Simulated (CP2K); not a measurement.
Cr

```yaml
crystal:
  lattice:
    - [5.14228, 0.00000, 0.00000]
    - [-0.85705, 2.42410, 0.00000]
    - [-0.85705, -1.21205, 2.09933]
  atoms:
    - { symbol: Cr, position: [0.00000, 0.00000, 0.00000] }
    - { symbol: Cr, position: [0.50000, 0.00000, 0.00000] }
```

Space group Im-3m; a structure from a database of computed crystals, not necessarily the ambient phase; computed pressure about −32 GPa in this cell; spin-polarised, but the moments vanished.

These are results of Kohn-Sham DFT of a periodic cell, PBEsol, GTH-PBE with UZH-DZVP basis (short-range sets on d metals) in CP2K, not measurements.

Question: What will maps of the electron localisation function of the up spins show?

Answer: Cr–Cr (2.57 Å): the ELF is about 0.15 at the midpoint.

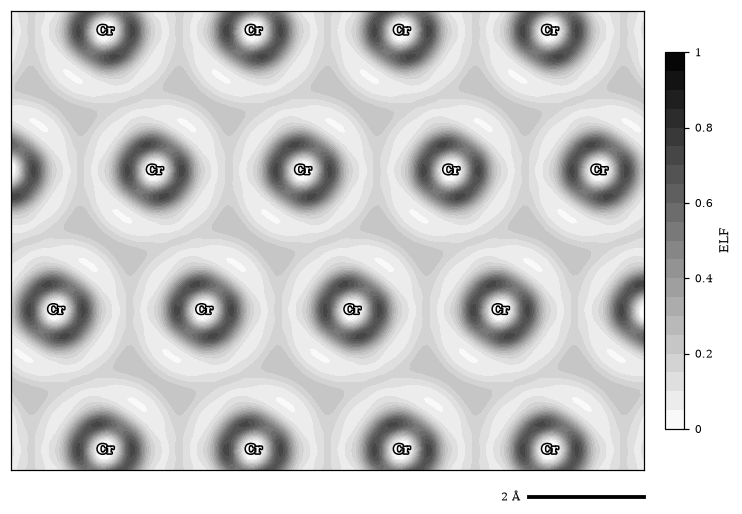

Computed electron localisation function of the up spins on the (001) plane of the calculation cell. 

The PBEsol single point behind this (2 atoms in its input) took 2.6 min on one thread of Arm Neoverse V1. Command: `OMP_NUM_THREADS=1 cp2k.psmp -i cr_scf.inp -o cr_scf.out`. The host was shared with other jobs, which can slow a run.
